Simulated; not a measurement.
# AlAs (F-43m): energy less the reference against strain, fitted and tested on a withheld row

System: AlAs (F-43m), 1 Al and 1 As in the cell. From the study “AlAs (F-43m) under biaxial strain in the (001) plane”.

Method: DFT LDA, scalar-relativistic, plane waves, PAW; PAW set soft_1. Settings shared by all rows: cutoff 420 eV. The PAW files were made for PBE; the program adapts parts of them to the functional of the run, but their partial waves stay those of PBE, an approximation that was not tested in this session. Only the zone centre was solved, so an instability at another wavevector cannot show here.

Stress is positive in compression; energies are extrapolated to zero smearing, and E0 is that at rest; the axis is the normal of the plane; the edges not held and the atoms are relaxed in each cell.

Results; the value marked ? is withheld:

```csv
strain (%),energy less the reference (meV/atom)
-4,27.22
-3,14.98
-2,?
-1,1.60
0,0.00
1,1.52
2,5.93
3,13.06
4,22.69
```

What energy less the reference should the row at strain = -2 % hold? Fit a suitable law to the other rows.

**Law.** Counted from rest, the energy starts with the square of the strain, and a cubic term holds the first anharmonic part. In symbols, E = c2 x² + c3 x³, x in %, with energy less the reference in meV/atom.

**Fit.** Least squares on 7 rows gives c2 = 1.5591 and c3 = -0.035435.

```csv
strain (%),computed,fit,computed − fit
-4,27.22,27.213,0.007
-3,14.98,14.989,-0.009
-1,1.60,1.595,0.005
1,1.52,1.524,-0.004
2,5.93,5.953,-0.023
3,13.06,13.075,-0.015
4,22.69,22.678,0.012
```

The cubic term is negative, so stretching costs less than compression of the same size.

**Prediction.** At strain = -2 % the law predicts 6.520 meV/atom. The computed value is 6.51 meV/atom, 0.010 below the prediction. The row lies between fitted rows, so this is an interpolation. The miss is about equal to the rms residual of the fit, 0.012.

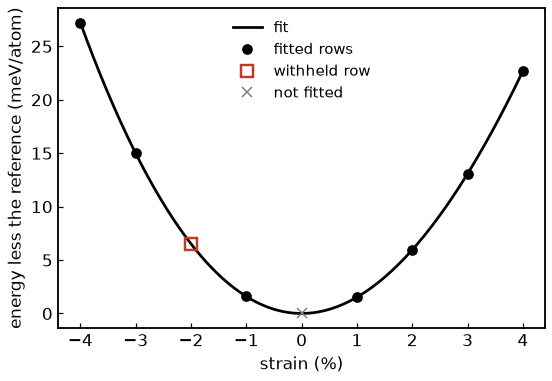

The rows, the fitted law and the withheld row.

Wall times in the study that this comes from, which may hold more runs than are used here (LDA, AlAs, 2 atoms, cutoff 420 eV), all on 4 threads of Intel Xeon at 2.50GHz (Skylake/Cascade Lake), shared host:

| run | k-mesh | runs | wall time |
| --- | --- | --- | --- |
| cell relaxation | 8×8×8 | 1 | 5.7 s |
| cell relaxation | 12×12×12 | 9 | 6.4 to 29 s each |
| DFPT phonons | 12×12×12 | 9 | 73 s to 4.2 min each |

[Logs are printed without paths, hosts, clocks, repeated set-up lines and the standing remarks that a program may print on its own settings, such as how far it seeks lower states.]

[Hosts, paths, dates, database ids (printed as entryN), source tags and the programs' standing remarks are cut or masked in the printed files.]
